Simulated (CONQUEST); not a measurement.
**Single-point calculation of TaRh₃**

TaRh₃ (P1, 4 atoms in the cell), computed with Kohn-Sham DFT of a periodic cell, PBEsol, PseudoDojo NC PBEsol, no spin polarisation (CONQUEST 1.3).

The structure derives from an entry of the Crystallography Open Database. It belongs to a series of runs on one base structure; here: atoms moved at random by about 0.05 A.

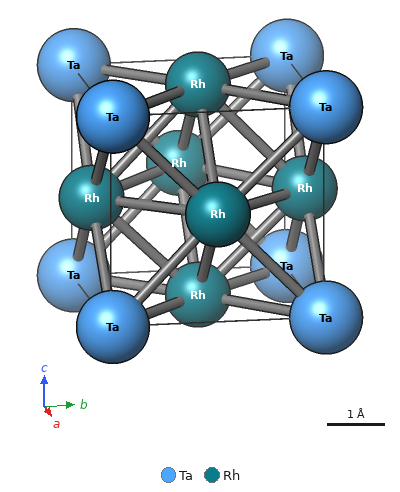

Figure 1. The structure (ball-and-stick view of the cell of the calculation, seen slightly off an axis).

### Input file
```
IO.Title TaRh3
IO.Coordinates coords.dat
IO.FractionalAtomicCoords T
IO.Iprint 2
IO.Iprint_init 1
General.NumberOfSpecies 2
General.PseudopotentialType hamann
AtomMove.TypeOfRun static
AtomMove.FullStress T
Grid.GridCutoff 120
DM.SolutionMethod diagon
Diag.MPMesh T
Diag.GammaCentred T
Diag.MPMeshX 7
Diag.MPMeshY 7
Diag.MPMeshZ 7
Diag.kT 0.00183747
minE.SCTolerance 1e-6
SC.MaxIters 100
IO.AtomChargeOutput T
%block ChemicalSpeciesLabel
1 180.950 Ta
2 102.910 Rh
%endblock
```

Launch command:
```bash
OMP_NUM_THREADS=1 Conquest
```

### Output
```
Simulation cell dimensions:     7.2943 a0 x     7.2943 a0 x     7.2943 a0

      Atomic coordinates (a0)
         Atom         X         Y         Z  Species
            1    0.0484    0.0695    7.2891        1
            2    0.0177    3.6676    3.7292        2
            3    3.7145    0.0027    3.5893        2
            4    3.6200    3.6596    0.0413        2

         Monkhorst-Pack mesh:   7 x   7 x   7 gamma-centred
        This calculation includes non-local pseudopotentials,
         with a maximum core radius of      7.69991177

    Job title: TaRh3
    Job to be run: static calculation

    Ground state search:
      Support functions represented with PAO basis
      1:1 PAO to SF mapping
      Non-spin-polarised electrons
      Solving for the K matrix using diagonalisation
      Using Fermi-Dirac smearing

    Integration grid size:     36 x   36 x   36

    Integration grid spacing:  0.203 a0 x 0.203 a0 x 0.203 a0

    Number of species:  2
    --------------------------------------------------------
    |   #  mass (au)  Charge (e)  SF Rad (a0)  NSF  Label  |
    --------------------------------------------------------
    |   1    180.950      13.000        8.105   19  Ta     |
    |   2    102.910      17.000        7.902   19  Rh     |
    --------------------------------------------------------
          SCF tolerance:                 0.00000100
          SCF iterations:               100

    LibXC version:  6. 2. 2
    Using the GGA functional Perdew, Burke & Ernzerhof SOL
    Using the GGA functional Perdew, Burke & Ernzerhof SOL

           radial cut-off to be used is taken to be max PAO cut-off radius for this species:    7.699912

           greatest ang. mom. for making density from PAOs:  2

           radial cut-off to be used is taken to be max PAO cut-off radius for this species:    7.659406

           greatest ang. mom. for making density from PAOs:  2
    Minimum blocs/proc is      729. Maximum blocs/proc is      729
    set_atom_dens: In set_atomic_density, electrons :      64.000000000000
 matrix_size & matrix_size_padH =           76          76

    Screened ion int: energy:    -326.824131685691 Ha

    new_SC_potl: Starting.  Tolerance:  0.10000E-05

    PulayMixSC: Starting Pulay mixing, A_up =  0.500 A_dn =  0.500
    PulayMixSC: Spin non-polarised calculation.
          Harris-Foulkes Energy            :      -416.850296971099226 Ha
          GroundState Energy (E-(1/2)TS)   :      -416.850435164356156 Ha
          Free Energy (E-TS)               :      -416.850573357613087 Ha
          DFT Total Energy                 :      -416.658916609417247 Ha
          Total number of electrons        :        63.999999999999609
    PulayMixSC: Pulay iteration     1 residual:              0.37230E-02
          Harris-Foulkes Energy            :      -416.826785445886856 Ha
          GroundState Energy (E-(1/2)TS)   :      -416.827247490483501 Ha
          Free Energy (E-TS)               :      -416.827709535080089 Ha
          DFT Total Energy                 :      -416.536563239373322 Ha
          Total number of electrons        :        64.000038676448867
    PulayMixSC: Pulay iteration     2 residual:              0.28080E-02
          Harris-Foulkes Energy            :      -416.803725483203834 Ha
          GroundState Energy (E-(1/2)TS)   :      -416.804048894169625 Ha
          Free Energy (E-TS)               :      -416.804372305135416 Ha
          DFT Total Energy                 :      -416.604587847299399 Ha
          Total number of electrons        :        64.000050859642784
    PulayMixSC: Pulay iteration     3 residual:              0.23655E-02
          Harris-Foulkes Energy            :      -416.775744307095692 Ha
          GroundState Energy (E-(1/2)TS)   :      -416.776172836930812 Ha
          Free Energy (E-TS)               :      -416.776601366765931 Ha
          DFT Total Energy                 :      -416.769311892034921 Ha
          Total number of electrons        :        64.000065515856022
    PulayMixSC: Pulay iteration     4 residual:              0.46628E-03
          Harris-Foulkes Energy            :      -416.774613011278348 Ha
          GroundState Energy (E-(1/2)TS)   :      -416.775040447157949 Ha
          Free Energy (E-TS)               :      -416.775467883037550 Ha
          DFT Total Energy                 :      -416.774323767300302 Ha
          Total number of electrons        :        64.000081767166492
    PulayMixSC: Pulay iteration     5 residual:              0.89982E-04
          Harris-Foulkes Energy            :      -416.774609509206869 Ha
          GroundState Energy (E-(1/2)TS)   :      -416.775032758946793 Ha
          Free Energy (E-TS)               :      -416.775456008686717 Ha
          DFT Total Energy                 :      -416.774070639916147 Ha
          Total number of electrons        :        64.000080598636842
    PulayMixSC: Pulay iteration     6 residual:              0.12372E-03
          Harris-Foulkes Energy            :      -416.774545506118329 Ha
          GroundState Energy (E-(1/2)TS)   :      -416.774970092664887 Ha
          Free Energy (E-TS)               :      -416.775394679211388 Ha
          DFT Total Energy                 :      -416.774527642718908 Ha
          Total number of electrons        :        64.000080563626014
    PulayMixSC: Pulay iteration     7 residual:              0.24843E-04
          Harris-Foulkes Energy            :      -416.774543894187047 Ha
          GroundState Energy (E-(1/2)TS)   :      -416.774967568557372 Ha
          Free Energy (E-TS)               :      -416.775391242927697 Ha
          DFT Total Energy                 :      -416.774543826602098 Ha
          Total number of electrons        :        64.000080442081597
    PulayMixSC: Pulay iteration     8 residual:              0.22569E-05
          Harris-Foulkes Energy            :      -416.774543782006617 Ha
          GroundState Energy (E-(1/2)TS)   :      -416.774967590171741 Ha
          Free Energy (E-TS)               :      -416.775391398336865 Ha
          DFT Total Energy                 :      -416.774543267354716 Ha
          Total number of electrons        :        64.000080114806124
    PulayMixSC: Pulay iteration     9 residual:              0.39126E-05
          Harris-Foulkes Energy            :      -416.774543175293161 Ha
          GroundState Energy (E-(1/2)TS)   :      -416.774967004084544 Ha
          Free Energy (E-TS)               :      -416.775390832875871 Ha
          DFT Total Energy                 :      -416.774543118389033 Ha
          Total number of electrons        :        64.000080133161973
    PulayMixSC: Pulay iteration    10 residual:              0.14195E-05
          Harris-Foulkes Energy            :      -416.774543833530288 Ha
          GroundState Energy (E-(1/2)TS)   :      -416.774967550181657 Ha
          Free Energy (E-TS)               :      -416.775391266833083 Ha
          DFT Total Energy                 :      -416.774543768276374 Ha
          Total number of electrons        :        64.000079225751747
    PulayMixSC: Pulay iteration    11 residual:              0.13380E-05
          Harris-Foulkes Energy            :      -416.774543139069067 Ha
          GroundState Energy (E-(1/2)TS)   :      -416.774966949812210 Ha
          Free Energy (E-TS)               :      -416.775390760555410 Ha
          DFT Total Energy                 :      -416.774543138757963 Ha
          Total number of electrons        :        64.000079066543279
    PulayMixSC: Pulay iteration    12 residual:              0.98291E-07
    PulayMixSC: Reached SCF tolerance of  0.98291E-07 after     12 iterations
      | Number of electrons      =        64.000079
      |* band energy as 2Tr[K.H] =       -79.278267193053551 Ha
      |  screened ion-ion energy =      -326.824131685691043 Ha
      |  Ha correction           =         3.244399088656203 Ha
      |  XC correction           =       -13.916542248060450 Ha
      | GS Energy as E-(1/2)TS   =      -416.774966949812210 Ha
      | Free Energy as E-TS      =      -416.775390760555410 Ha
      |* Harris-Foulkes energy   =      -416.774543139069067 Ha
      |* DFT total energy        =      -416.774543138757963 Ha
      |  estimated accuracy      =        -0.000000000311104 Ha

    force: Forces on atoms (Ha/a0)
    force:  Atom   X              Y              Z
    force:     1  -0.0024415760  -0.0046320331   0.0016901910
    force:     2   0.0004377054   0.0006079219  -0.0088960343
    force:     3  -0.0060167905   0.0023097818   0.0116664740
    force:     4   0.0080085574   0.0017316232  -0.0045246044

    force: Maximum force :        0.01166647(Ha/a0) on atom         3 in z direction
    force: Force Residual:        0.00968537 Ha/a0
    force: Total stress:         -1.10688566    -0.07986281    -0.12537270 GPa
                            -0.07986281    -1.43641795     0.11784754
                            -0.12537270     0.11784754    -0.78096988
    force: Average pressure:      1.10809116 GPa

    force: Finished force
    get_E_and_F: Change in energy during last step of electronic optimisation:  0.69446E-06

    BIBLIOGRAPHY: Please consider citing the following references in the conquest.bib file

    CONQUEST:         Bowler2002pt, Miyazaki2004, Nakata2020
    Basis:            Bowler2019
    DM:               Bowler:2006xr
    Pseudopotentials: Hamann2013, Bowler2019
    XC references from LibXC:
```

### File coords.dat
```
    7.2943428411     0.0000000000     0.0000000000
    0.0000000000     7.2943428411     0.0000000000
    0.0000000000     0.0000000000     7.2943428411
4
  0.0066420000   0.0095330000   0.9992880000 1 T T T
  0.0024320000   0.5028010000   0.5112420000 2 T T T
  0.5092310000   0.0003680000   0.4920610000 2 T T T
  0.4962790000   0.5017070000   0.0056620000 2 T T T
```

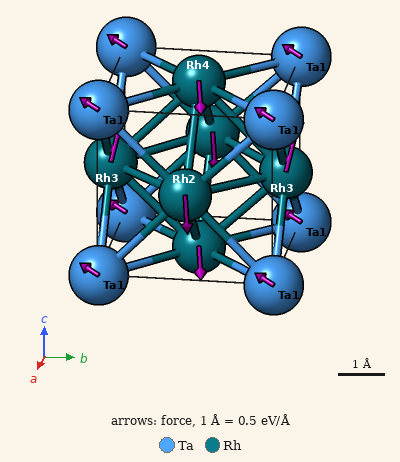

Figure 2. Forces on the atoms as pink arrows (ball-and-stick view of the cell of the calculation, seen at an oblique angle; atoms are numbered from 1 in the order of the input). The largest act on Rh3 (0.69 eV/Å); Rh4 (0.48 eV/Å); Rh2 (0.46 eV/Å); Ta1 (0.28 eV/Å). The geometry is not a stationary point of this energy.

### Results in brief

| quantity | value |
| --- | --- |
| outcome | converged |
| space group (tolerance 0.01 Å) | P1 (1) |
| electrons treated | 64 |
| free energy | −11341.0361 eV |
| Fermi energy | −6.281 eV |
| gap on the k-point mesh | none (metallic) |
| pressure | 1.11 GPa |
| largest force (length of the vector) | 0.685 eV/Å |
| hardware | 1 thread of Intel Xeon (Granite Rapids), 32 GiB of memory available, shared host |
| wall time | 2.4 min |
| peak memory | 0.83 GiB |

### Remarks

Spin–orbit coupling is left out, which matters for Ta.
